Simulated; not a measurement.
**C5H12BClN2: one molecule under many settings**

Aim: run C5H12BClN2 under a spread of inputs, and see what each costs and gives.

The runs use an electronic-structure code, Gaussian basis; the settings change from run to run.

## 1. The molecule

An earlier PBE0-D4 in a triple-zeta def2 set relaxation fixed the geometry.

SMILES `CC1=[N+](C)[B-](C)(Cl)N1C`, 21 atoms, charge 0, spin multiplicity 1.

Atoms are counted from 1 here; the program's logs count them from 0.

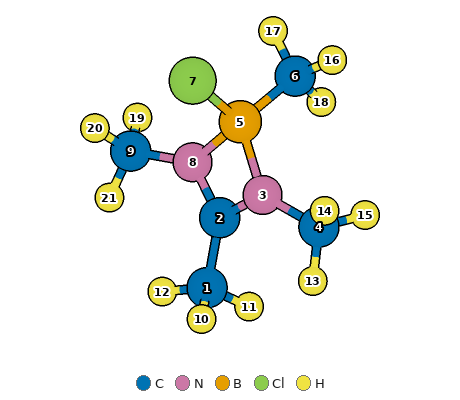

The geometry (carbon blue, nitrogen pink, boron amber, chlorine green, hydrogen yellow); atoms are numbered from 1 in the order of the file.

## 2. SVWN5/aug-pcseg-2

Set apart from the defaults: the search for lower states set to light.

File in.yaml:

```yaml
crystal:
  periodic: [false, false, false]
  atoms:
    - {symbol: C, position_ang: [1.738264, -0.899955, -1.159366]}
    - {symbol: C, position_ang: [0.659954, -0.175340, -0.447657]}
    - {symbol: N, position_ang: [-0.554443, 0.117731, -0.878314]}
    - {symbol: C, position_ang: [-1.288716, -0.431439, -1.971716]}
    - {symbol: B, position_ang: [-0.858582, 0.754748, 0.539923]}
    - {symbol: C, position_ang: [-1.971061, 0.035579, 1.408736]}
    - {symbol: Cl, position_ang: [-1.013859, 2.594973, 0.473032]}
    - {symbol: N, position_ang: [0.645655, 0.315915, 0.778615]}
    - {symbol: C, position_ang: [1.715954, 0.698478, 1.640968]}
    - {symbol: H, position_ang: [1.859569, -0.503269, -2.168826]}
    - {symbol: H, position_ang: [1.484778, -1.960036, -1.242054]}
    - {symbol: H, position_ang: [2.685095, -0.814712, -0.628494]}
    - {symbol: H, position_ang: [-0.614987, -0.827460, -2.735855]}
    - {symbol: H, position_ang: [-1.901984, 0.346229, -2.431577]}
    - {symbol: H, position_ang: [-1.955307, -1.240737, -1.650484]}
    - {symbol: H, position_ang: [-2.969264, 0.232122, 1.006478]}
    - {symbol: H, position_ang: [-1.965942, 0.403330, 2.438271]}
    - {symbol: H, position_ang: [-1.826994, -1.049550, 1.439940]}
    - {symbol: H, position_ang: [1.541842, 0.328007, 2.654241]}
    - {symbol: H, position_ang: [1.795405, 1.789680, 1.688383]}
    - {symbol: H, position_ang: [2.669923, 0.296306, 1.292555]}
basis:
  gaussian: {orbitals: aug-pcseg-2}
hamiltonian: {xc: {name: SVWN5}}
scf: {lower_state_search: light}
output: {forces: true}
```

On the command line:

```sh
$ dft run in.yaml --threads 4 --pin off --events-out ev --progress --plain --max-ram 66560MiB --backend cuda --devices 0, --max-vram 37GiB
```

Output:

```text
Functional definition: SVWN5
  name "SVWN5"
  cite "Dirac, Proc. Camb. Phil. Soc. 26, 376 (1930) doi:10.1017/S0305004100016108"
  cite "Slater, Phys. Rev. 81, 385 (1951) doi:10.1103/PhysRev.81.385"
  cite "Vosko, Wilk & Nusair, Can. J. Phys. 58, 1200 (1980) doi:10.1139/p80-159"
  exchange = slater_x
  correlation = vwn5_c
2635 factors; their error is unknown
mean field evaluation 1: about -21410.4285 eV, gradient 1.2e2 eV
mean field evaluation 2: about -21172.3846 eV, gradient 2.8e2 eV
mean field evaluation 4: about -21443.4587 eV, gradient 2.2e1 eV
mean field evaluation 8: about -21444.4927 eV, gradient 7.3e-1 eV
mean field evaluation 16: about -21444.3724 eV, gradient 3.9e-3 eV
mean field -21444.37236789 eV, -788.0661490025 hartree, gradient 2.5e-5 eV, S^2 0.000000; 0 other end points of the search recorded, 0 dependent functions left out
the calculation of the forces begins
reference -21444.37245297 eV, -788.0661521289 hartree; 39, 39 occupied and 655, 655 virtual orbitals, 2635 factors
Total energy: -21444.37245297 eV, -788.0661521289 hartree
Atom 0 at     1.738264    -0.899955    -1.159366 Å, force    -0.539945     0.320556     0.316609 eV/Å
Atom 1 at     0.659954    -0.175340    -0.447657 Å, force     0.337055    -0.220172    -0.214614 eV/Å
Atom 2 at    -0.554443     0.117731    -0.878314 Å, force    -0.336045    -0.029154    -0.142831 eV/Å
Atom 3 at    -1.288716    -0.431439    -1.971716 Å, force     0.338249     0.265822     0.528962 eV/Å
Atom 4 at    -0.858582     0.754748     0.539923 Å, force     0.008036    -0.077216    -0.004469 eV/Å
Atom 5 at    -1.971061     0.035579     1.408736 Å, force     0.401768     0.214976    -0.328306 eV/Å
Atom 6 at    -1.013859     2.594973     0.473032 Å, force     0.058671    -0.225833     0.017045 eV/Å
Atom 7 at     0.645655     0.315915     0.778615 Å, force     0.109354     0.214749     0.311822 eV/Å
Atom 8 at     1.715954     0.698478     1.640968 Å, force    -0.535435    -0.210954    -0.398432 eV/Å
Atom 9 at     1.859569    -0.503269    -2.168826 Å, force     0.032882     0.101116    -0.287614 eV/Å
Atom 10 at     1.484778    -1.960036    -1.242054 Å, force    -0.049243    -0.289795    -0.037041 eV/Å
Atom 11 at     2.685095    -0.814712    -0.628494 Å, force     0.277604     0.038706     0.180255 eV/Å
Atom 12 at    -0.614987    -0.827460    -2.735855 Å, force     0.212715    -0.114197    -0.204483 eV/Å
Atom 13 at    -1.901984     0.346229    -2.431577 Å, force    -0.181378     0.212102    -0.140612 eV/Å
Atom 14 at    -1.955307    -1.240737    -1.650484 Å, force    -0.195302    -0.224377     0.090765 eV/Å
Atom 15 at    -2.969264     0.232122     1.006478 Å, force    -0.243448     0.065388    -0.108942 eV/Å
Atom 16 at    -1.965942     0.403330     2.438271 Å, force     0.008110     0.108226     0.250196 eV/Å
Atom 17 at    -1.826994    -1.049550     1.439940 Å, force     0.047842    -0.269395    -0.001348 eV/Å
Atom 18 at     1.541842     0.328007     2.654241 Å, force    -0.033515    -0.090496     0.287613 eV/Å
Atom 19 at     1.795405     1.789680     1.688383 Å, force     0.007804     0.336878     0.013735 eV/Å
Atom 20 at     2.669923     0.296306     1.292555 Å, force     0.274223    -0.126933    -0.128310 eV/Å
Dipole moment:     0.644608    -0.819450    -0.390600 e Å
```

It took 7.5 s on 1 × H100 (card shared with other runs) with 4 threads of AMD EPYC 7R13, shared host.

Largest force 0.703 eV/Å, dipole 5.35 D.

## 3. B2PLYP/STO-3G

This run has multiplicity 3.

in.yaml: that of step 2 with these lines changed.

```diff
@@ -25,5 +25,5 @@
 basis:
-  gaussian: {orbitals: aug-pcseg-2}
-hamiltonian: {xc: {name: SVWN5}}
-scf: {lower_state_search: light}
+  gaussian: {orbitals: STO-3G}
+magnetization: {spin_polarized: true, initial_magnetization: 2}
+hamiltonian: {xc: {name: B2PLYP}}
 output: {forces: true}
```

On the command line:

```sh
$ dft run in.yaml --threads 4 --pin off --events-out ev --progress --plain --max-ram 66560MiB --backend cpu
```

Output:

```text
Functional definition: B2PLYP
  name "B2PLYP"
  cite "Grimme, J. Chem. Phys. 124, 034108 (2006) doi:10.1063/1.2148954"
  cite "Becke, Phys. Rev. A 38, 3098 (1988) doi:10.1103/PhysRevA.38.3098"
  cite "Lee, Yang & Parr, Phys. Rev. B 37, 785 (1988) doi:10.1103/PhysRevB.37.785"
  parameter a = 0.53
  parameter c = 0.27
  exchange = (1 - a)*b88_x + a*exact_x
  correlation = (1 - c)*lyp_c + c*(mp2_os + mp2_ss)
838 factors; integrals over basis functions are off by at most 6.7e-5 eV
mean field evaluation 1: about -21284.9133 eV, gradient 1.3e1 eV
mean field evaluation 2: about -21285.0846 eV, gradient 1.3e1 eV
mean field evaluation 4: about -21286.9099 eV, gradient 1.1e0 eV
mean field evaluation 8: about -21286.9268 eV, gradient 4.6e-2 eV
mean field evaluation 16: about -21286.9268 eV, gradient 8.2e-5 eV
mean field -21286.92678904 eV, -782.2801306998 hartree, gradient 4.1e-6 eV, S^2 2.009563; 0 other end points of the search recorded, 0 dependent functions left out
13 core orbitals not correlated: weight in the atoms' cores, before any rotation towards them, 1.000 or more for the frozen orbitals, at most 0.000 for the correlated occupied ones
reference -21286.92696041 eV, -782.2801369979 hartree; 27, 25 occupied and 21, 23 virtual orbitals, 838 factors
second order -12.96007705 eV of doubles, -0.00000000 eV of singles
the calculation of the forces begins
Total energy: -21290.42618122 eV, -782.4087309905 hartree
Atom 0 at     1.738264    -0.899955    -1.159366 Å, force    -0.121307    -0.327592    -0.230597 eV/Å
Atom 1 at     0.659954    -0.175340    -0.447657 Å, force     8.758818    -5.076890    -5.441146 eV/Å
Atom 2 at    -0.554443     0.117731    -0.878314 Å, force    -5.969058     2.639338     0.400411 eV/Å
Atom 3 at    -1.288716    -0.431439    -1.971716 Å, force    -0.702123    -0.480186    -1.576461 eV/Å
Atom 4 at    -0.858582     0.754748     0.539923 Å, force    -0.738739     0.506002     0.420582 eV/Å
Atom 5 at    -1.971061     0.035579     1.408736 Å, force    -0.250093    -0.104217     0.242832 eV/Å
Atom 6 at    -1.013859     2.594973     0.473032 Å, force    -0.134507     0.644688    -0.027163 eV/Å
Atom 7 at     0.645655     0.315915     0.778615 Å, force    -2.847821     2.539367     5.517555 eV/Å
Atom 8 at     1.715954     0.698478     1.640968 Å, force     1.469121     0.299017     0.961377 eV/Å
Atom 9 at     1.859569    -0.503269    -2.168826 Å, force     0.309098     0.046517    -0.530266 eV/Å
Atom 10 at     1.484778    -1.960036    -1.242054 Å, force     0.265667    -0.694170    -0.264752 eV/Å
Atom 11 at     2.685095    -0.814712    -0.628494 Å, force     0.379809     0.041327     0.152729 eV/Å
Atom 12 at    -0.614987    -0.827460    -2.735855 Å, force     0.349460    -0.189056    -0.271495 eV/Å
Atom 13 at    -1.901984     0.346229    -2.431577 Å, force    -0.416542     0.416693    -0.189190 eV/Å
Atom 14 at    -1.955307    -1.240737    -1.650484 Å, force    -0.317982    -0.379928     0.294057 eV/Å
Atom 15 at    -2.969264     0.232122     1.006478 Å, force    -0.183814    -0.003321    -0.071938 eV/Å
Atom 16 at    -1.965942     0.403330     2.438271 Å, force    -0.003820     0.036519     0.219021 eV/Å
Atom 17 at    -1.826994    -1.049550     1.439940 Å, force    -0.009546    -0.171479     0.015072 eV/Å
Atom 18 at     1.541842     0.328007     2.654241 Å, force    -0.189461    -0.149942     0.565965 eV/Å
Atom 19 at     1.795405     1.789680     1.688383 Å, force    -0.029588     0.597492     0.033251 eV/Å
Atom 20 at     2.669923     0.296306     1.292555 Å, force     0.382430    -0.190179    -0.219844 eV/Å
Dipole moment:     0.450851    -0.747103    -0.233727 e Å
```

Run time: 6 s. Hardware: 4 threads of AMD EPYC 7R13, shared host.

Largest force 11.493 eV/Å, dipole 4.34 D, ⟨S²⟩ 2.010.

## 4. MP2/aug-cc-pVDZ

Options: atoms shaken by 0.15 Å, a point charge of 0.50 e beside it.

File in.yaml:

```yaml
crystal:
  periodic: [false, false, false]
  atoms:
    - {symbol: C, position_ang: [1.690796, -0.798266, -1.488622]}
    - {symbol: C, position_ang: [0.555545, 0.018593, -0.647872]}
    - {symbol: N, position_ang: [-0.622576, 0.109572, -0.799765]}
    - {symbol: C, position_ang: [-1.260260, -0.433085, -1.873248]}
    - {symbol: B, position_ang: [-1.023861, 0.606335, 0.686863]}
    - {symbol: C, position_ang: [-1.872890, 0.070312, 1.287014]}
    - {symbol: Cl, position_ang: [-0.830262, 2.482552, 0.614109]}
    - {symbol: N, position_ang: [0.709469, 0.583414, 0.761252]}
    - {symbol: C, position_ang: [1.741437, 0.621391, 1.410100]}
    - {symbol: H, position_ang: [1.959642, -0.545885, -2.246463]}
    - {symbol: H, position_ang: [1.693305, -1.895640, -1.204830]}
    - {symbol: H, position_ang: [2.845116, -0.741645, -0.634496]}
    - {symbol: H, position_ang: [-0.448141, -0.541085, -2.842309]}
    - {symbol: H, position_ang: [-1.723479, 0.260111, -2.340643]}
    - {symbol: H, position_ang: [-1.932897, -1.181278, -1.596386]}
    - {symbol: H, position_ang: [-2.936686, 0.327280, 0.943230]}
    - {symbol: H, position_ang: [-1.917411, 0.354372, 2.356691]}
    - {symbol: H, position_ang: [-1.843616, -1.235641, 1.604050]}
    - {symbol: H, position_ang: [1.727816, 0.270517, 2.846358]}
    - {symbol: H, position_ang: [2.041757, 1.925878, 1.623613]}
    - {symbol: H, position_ang: [2.929028, 0.659629, 1.334637]}
basis:
  gaussian: {orbitals: aug-cc-pVDZ, point_charges: [{charge: 0.50, position_ang: [7.099, 0.813, -0.232]}]}
hamiltonian: {xc: {name: HF}}
correlation: {method: mp2}
output: {forces: true}
```

On the command line:

```sh
$ dft run in.yaml --threads 4 --pin off --events-out ev --progress --plain --max-ram 66560MiB --backend cuda --devices 0, --max-vram 37GiB
```

Output:

```text
Functional definition: HF
  name "HF"
  cite "Fock, Z. Phys. 61, 126 (1930) doi:10.1007/BF01340294"
  parent pbe
  exchange = exact_x
  correlation = 0
3152 factors; integrals over basis functions are off by at most 7.3e-4 eV
mean field evaluation 1: about -21457.6394 eV, gradient 5.7e1 eV
mean field evaluation 2: about -21457.6764 eV, gradient 5.7e1 eV
mean field evaluation 4: about -21466.7239 eV, gradient 8.2e0 eV
mean field evaluation 8: about -21466.9541 eV, gradient 7.8e-1 eV
mean field evaluation 16: about -21466.9573 eV, gradient 1.6e-6 eV
mean field -21466.95727956 eV, -788.8961291976 hartree, gradient 1.6e-6 eV, S^2 0.000000; 1 other end points of the search recorded, 0 dependent functions left out
13 core orbitals not correlated: weight in the atoms' cores, before any rotation towards them, 1.000 or more for the frozen orbitals, at most 0.000 for the correlated occupied ones
reference -21466.95727956 eV, -788.8961291976 hartree; 26, 26 occupied and 280, 280 virtual orbitals, 3152 factors
second order -37.17709131 eV of doubles, -0.00000000 eV of singles
the calculation of the forces begins
Total energy: -21504.13437087 eV, -790.2623621038 hartree
Atom 0 at     1.690796    -0.798266    -1.488622 Å, force    -3.476454    -5.168091    22.730604 eV/Å
Atom 1 at     0.555545     0.018593    -0.647872 Å, force    12.048512    -1.259086     4.988583 eV/Å
Atom 2 at    -0.622576     0.109572    -0.799765 Å, force    -7.377042     0.997974    -0.116442 eV/Å
Atom 3 at    -1.260260    -0.433085    -1.873248 Å, force     4.468535    -3.164171    -2.975740 eV/Å
Atom 4 at    -1.023861     0.606335     0.686863 Å, force    22.544218    14.289800   -15.235540 eV/Å
Atom 5 at    -1.872890     0.070312     1.287014 Å, force   -21.793746   -16.464855    16.980856 eV/Å
Atom 6 at    -0.830262     2.482552     0.614109 Å, force    -1.737454     1.301468    -0.073995 eV/Å
Atom 7 at     0.709469     0.583414     0.761252 Å, force    -7.872369    -5.725429   -10.328207 eV/Å
Atom 8 at     1.741437     0.621391     1.410100 Å, force    11.577592     5.282586    12.095151 eV/Å
Atom 9 at     1.959642    -0.545885    -2.246463 Å, force     5.692280     5.639652   -17.495829 eV/Å
Atom 10 at     1.693305    -1.895640    -1.204830 Å, force    -1.022219     0.872043    -1.069615 eV/Å
Atom 11 at     2.845116    -0.741645    -0.634496 Å, force    -3.287774     0.677578    -2.480812 eV/Å
Atom 12 at    -0.448141    -0.541085    -2.842309 Å, force    -1.902663    -1.081880     2.833847 eV/Å
Atom 13 at    -1.723479     0.260111    -2.340643 Å, force    -4.637037     5.517013    -3.223373 eV/Å
Atom 14 at    -1.932897    -1.181278    -1.596386 Å, force    -0.961273    -2.195850     0.063631 eV/Å
Atom 15 at    -2.936686     0.327280     0.943230 Å, force     1.168705    -0.584963     0.212942 eV/Å
Atom 16 at    -1.917411     0.354372     2.356691 Å, force     0.016515     0.466612    -0.081227 eV/Å
Atom 17 at    -1.843616    -1.235641     1.604050 Å, force    -0.034840     3.702823    -1.711071 eV/Å
Atom 18 at     1.727816     0.270517     2.846358 Å, force    -0.255810     0.561705    -3.945098 eV/Å
Atom 19 at     2.041757     1.925878     1.623613 Å, force    -1.007954    -1.961324     0.390898 eV/Å
Atom 20 at     2.929028     0.659629     1.334637 Å, force    -2.141195    -1.720143    -1.575327 eV/Å
Dipole moment:    -0.386115    -1.067108    -0.743552 e Å
```

Wall time 9.5 s (1 × H100 (card shared with other runs) with 4 threads of AMD EPYC 7R13, shared host); peak host memory 1.4 GiB.

Largest force 32.162 eV/Å, dipole 6.52 D.

## 5. r2SCANh/aug-pcseg-2

Options: density fitting with def2-universal-jkfit, D4 dispersion, relativity set to scalar.

File in.yaml:

```yaml
crystal:
  periodic: [false, false, false]
  atoms:
    - {symbol: C, position_ang: [1.738264, -0.899955, -1.159366]}
    - {symbol: C, position_ang: [0.659954, -0.175340, -0.447657]}
    - {symbol: N, position_ang: [-0.554443, 0.117731, -0.878314]}
    - {symbol: C, position_ang: [-1.288716, -0.431439, -1.971716]}
    - {symbol: B, position_ang: [-0.858582, 0.754748, 0.539923]}
    - {symbol: C, position_ang: [-1.971061, 0.035579, 1.408736]}
    - {symbol: Cl, position_ang: [-1.013859, 2.594973, 0.473032]}
    - {symbol: N, position_ang: [0.645655, 0.315915, 0.778615]}
    - {symbol: C, position_ang: [1.715954, 0.698478, 1.640968]}
    - {symbol: H, position_ang: [1.859569, -0.503269, -2.168826]}
    - {symbol: H, position_ang: [1.484778, -1.960036, -1.242054]}
    - {symbol: H, position_ang: [2.685095, -0.814712, -0.628494]}
    - {symbol: H, position_ang: [-0.614987, -0.827460, -2.735855]}
    - {symbol: H, position_ang: [-1.901984, 0.346229, -2.431577]}
    - {symbol: H, position_ang: [-1.955307, -1.240737, -1.650484]}
    - {symbol: H, position_ang: [-2.969264, 0.232122, 1.006478]}
    - {symbol: H, position_ang: [-1.965942, 0.403330, 2.438271]}
    - {symbol: H, position_ang: [-1.826994, -1.049550, 1.439940]}
    - {symbol: H, position_ang: [1.541842, 0.328007, 2.654241]}
    - {symbol: H, position_ang: [1.795405, 1.789680, 1.688383]}
    - {symbol: H, position_ang: [2.669923, 0.296306, 1.292555]}
basis:
  gaussian: {orbitals: aug-pcseg-2, fitting: {mean_field: def2-universal-jkfit}}
hamiltonian: {xc: {name: r2SCANh}, dispersion: d4, pseudopotentials: {relativity: scalar}}
output: {forces: true}
```

The command is unchanged.

Output:

```text
Functional definition: r2SCANh
  name "r2SCANh"
  cite "Bursch, Neugebauer, Ehlert & Grimme, J. Chem. Phys. 156, 134105 (2022) doi:10.1063/5.0086040"
  cite "Furness, Kaplan, Ning, Perdew & Sun, J. Phys. Chem. Lett. 11, 8208 (2020) doi:10.1021/acs.jpclett.0c02405"
  cite "Furness, Kaplan, Ning, Perdew & Sun, J. Phys. Chem. Lett. 11, 9248 (2020) doi:10.1021/acs.jpclett.0c03077"
  parent r2scan
  parameter a = 0.1
  parameter k0 = 0.174
  parameter k1 = 0.065
  parameter a1 = 4.9479
  exchange = (1 - a)*r2scan_x(k0 = k0, k1 = k1, a1 = a1) + a*exact_x
  correlation = r2scan_c
948 factors; integrals over basis functions are off by at most 1.0e0 eV
mean field evaluation 1: about -21575.8125 eV, gradient 9.8e1 eV
mean field evaluation 2: about -21515.3011 eV, gradient 1.6e2 eV
mean field evaluation 4: about -21597.1863 eV, gradient 1.0e1 eV
mean field evaluation 8: about -21597.5285 eV, gradient 1.2e-1 eV
mean field evaluation 16: about -21597.5337 eV, gradient 1.2e-4 eV
mean field -21597.53372406 eV, -793.6947250249 hartree, gradient 2.5e-5 eV, S^2 0.000000; 0 other end points of the search recorded, 0 dependent functions left out
the calculation of the forces begins
reference -21597.53375261 eV, -793.6947260742 hartree; 39, 39 occupied and 655, 655 virtual orbitals, 948 factors
Total energy: -21597.70752210 eV, -793.7011119851 hartree
Relativity: scalar
Atom 0 at     1.738264    -0.899955    -1.159366 Å, force     0.078998    -0.045948    -0.046622 eV/Å
Atom 1 at     0.659954    -0.175340    -0.447657 Å, force     0.101269    -0.061583    -0.059562 eV/Å
Atom 2 at    -0.554443     0.117731    -0.878314 Å, force    -0.056452     0.065775    -0.035456 eV/Å
Atom 3 at    -1.288716    -0.431439    -1.971716 Å, force    -0.086424    -0.081267    -0.156298 eV/Å
Atom 4 at    -0.858582     0.754748     0.539923 Å, force    -0.080285    -0.084553     0.066254 eV/Å
Atom 5 at    -1.971061     0.035579     1.408736 Å, force    -0.032741    -0.014508     0.020726 eV/Å
Atom 6 at    -1.013859     2.594973     0.473032 Å, force    -0.004357     0.074963     0.000058 eV/Å
Atom 7 at     0.645655     0.315915     0.778615 Å, force    -0.018228    -0.003857     0.087067 eV/Å
Atom 8 at     1.715954     0.698478     1.640968 Å, force     0.160430     0.049620     0.106956 eV/Å
Atom 9 at     1.859569    -0.503269    -2.168826 Å, force    -0.015798    -0.046401     0.098835 eV/Å
Atom 10 at     1.484778    -1.960036    -1.242054 Å, force     0.027123     0.101664    -0.000668 eV/Å
Atom 11 at     2.685095    -0.814712    -0.628494 Å, force    -0.104551    -0.012493    -0.057271 eV/Å
Atom 12 at    -0.614987    -0.827460    -2.735855 Å, force    -0.063127     0.037585     0.077456 eV/Å
Atom 13 at    -1.901984     0.346229    -2.431577 Å, force     0.060116    -0.073843     0.049197 eV/Å
Atom 14 at    -1.955307    -1.240737    -1.650484 Å, force     0.057460     0.070034    -0.025168 eV/Å
Atom 15 at    -2.969264     0.232122     1.006478 Å, force     0.086855    -0.018173     0.040708 eV/Å
Atom 16 at    -1.965942     0.403330     2.438271 Å, force    -0.006165    -0.034389    -0.093161 eV/Å
Atom 17 at    -1.826994    -1.049550     1.439940 Å, force    -0.011996     0.095708    -0.005438 eV/Å
Atom 18 at     1.541842     0.328007     2.654241 Å, force     0.012173     0.037145    -0.099694 eV/Å
Atom 19 at     1.795405     1.789680     1.688383 Å, force    -0.007491    -0.098283    -0.004989 eV/Å
Atom 20 at     2.669923     0.296306     1.292555 Å, force    -0.096809     0.042804     0.037069 eV/Å
Dipole moment:     0.671969    -0.841241    -0.404939 e Å
```

It took 8.5 s on 1 × H100 (card shared with other runs) with 4 threads of AMD EPYC 7R13, shared host; peak host memory 1.4 GiB.

Largest force 0.199 eV/Å, dipole 5.53 D.

[end of part 1 of 2]
